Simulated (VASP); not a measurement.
# Which axis? Three views of LaIrGe₃

LaIrGe₃ in the tetragonal space group I4mm, a = 4.450 Å and c = 10.096 Å. This is the relaxed structure, by rev-vdW-DF2 in VASP.

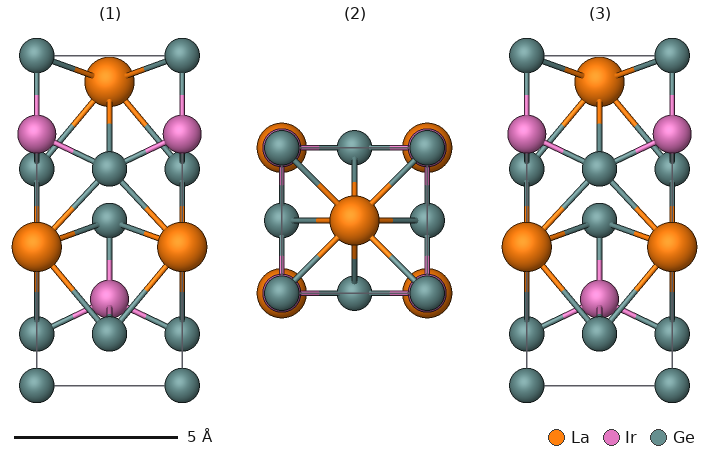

**Which panel looks down c?** Panel (2). Down c the outline of a tetragonal cell is a square, 4.45 Å on a side. The other two show rectangles of 4.45 by 10.10 Å.

Atoms that lie behind one another merge in such a view: the 27 balls drawn show at 17 places down a, 17 places down b and 9 places down c.

Measured cost: 13 min on 4 MPI ranks of Intel Xeon Platinum 8259CL at 2.50GHz (Skylake/Cascade Lake), shared host (VASP, cell relaxation, rev-vdW-DF2, LaGe3Ir, 5 atoms, k-mesh 7×7×7, cutoff 410 eV).
